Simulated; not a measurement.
**LuSb: density, localisation and related maps**

```xyz
8
Lattice="6.0743 0.0000 0.0000 0.0000 6.0743 0.0000 0.0000 0.0000 6.0743" Properties=species:S:1:pos:R:3 pbc="T T T"
Lu    0.0000    0.0000    0.0000
Lu    3.0372    3.0372    0.0000
Lu    3.0372    0.0000    3.0372
Lu    0.0000    3.0372    3.0372
Sb    3.0372    0.0000    0.0000
Sb    0.0000    3.0372    0.0000
Sb    0.0000    0.0000    3.0372
Sb    3.0372    3.0372    3.0372
```

Space group Fm-3m; a structure from a database of computed crystals, not necessarily the ambient phase.

Theory: DFT r2SCAN, scalar-relativistic, plane waves, PAW.

In a PAW calculation such maps are meaningful between the atoms, not at the nuclei.

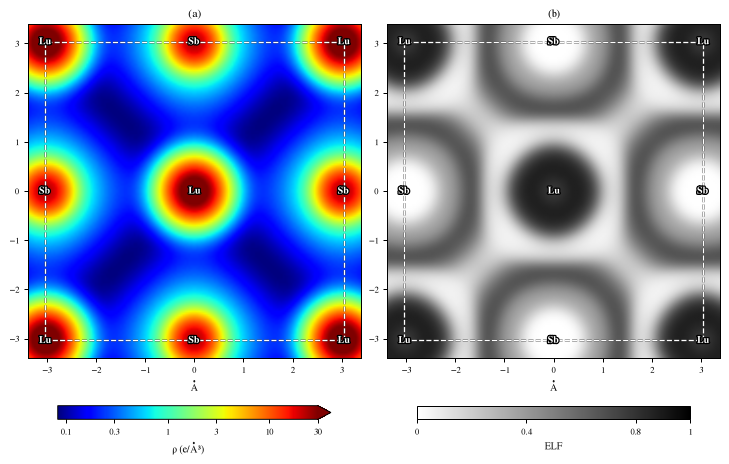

Figure 1. (a) valence electron density; (b) electron localisation function on the (010) plane of the conventional cell.

What do the fields say about this system?

Answer.
- The plane passes through Lu and Sb nuclei.
- Lu–Sb (3.04 Å): the density is about 0.25 e/Å³ at the midpoint; the ELF peaks at about 0.65 in the valence shell of Sb, 1.3 Å from its nucleus, and is about 0.50 at the midpoint.
- Between the atoms the lowest density in this plane is 0.08 e/Å³.
- The features right at Lu lie inside the PAW spheres, where the map follows smoothed inner orbitals and isn't to be read closely.

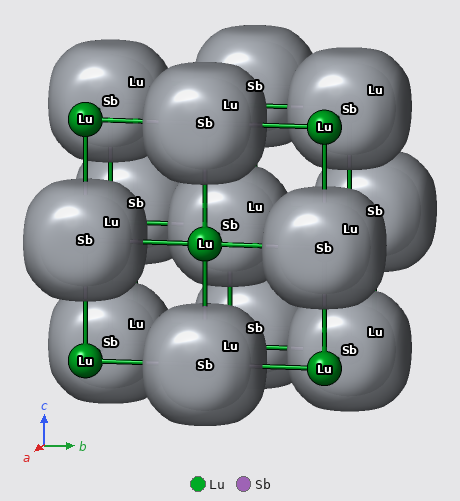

Figure 2. Isosurface of the electron localisation function at 0.55 (grey), seen slightly off an axis. Core shells and regions of very low density are left out. Sticks mark near contacts.

Identify the bonds, lone pairs and shells in this picture.

Answer. At this value the surface marks out four regions wrapped around Sb (the valence shell of each), counted in one cell of 8 atoms. Regions shared between cells count once.

Metal or insulator at this level of theory?

Answer. It is metallic or semimetallic at this level of theory: no gap opens.

How much charge does the calculation move between the atoms?

Answer. Electrons move from Lu towards Sb. Bader charges: Lu +1.70 and Sb −1.70 e.

The r2SCAN single point behind this (2 atoms in its input) took 92 s on one thread of Intel Xeon at 2.5 GHz (Skylake/Cascade Lake), with a peak memory of 0.6 GiB. Launch command: `dft run input.yaml --threads 1 --pin off --max-ram 2560MiB --backend cpu --events-out ev --progress --plain --runs-dir out`. The host was shared with other jobs. The program was a development build.
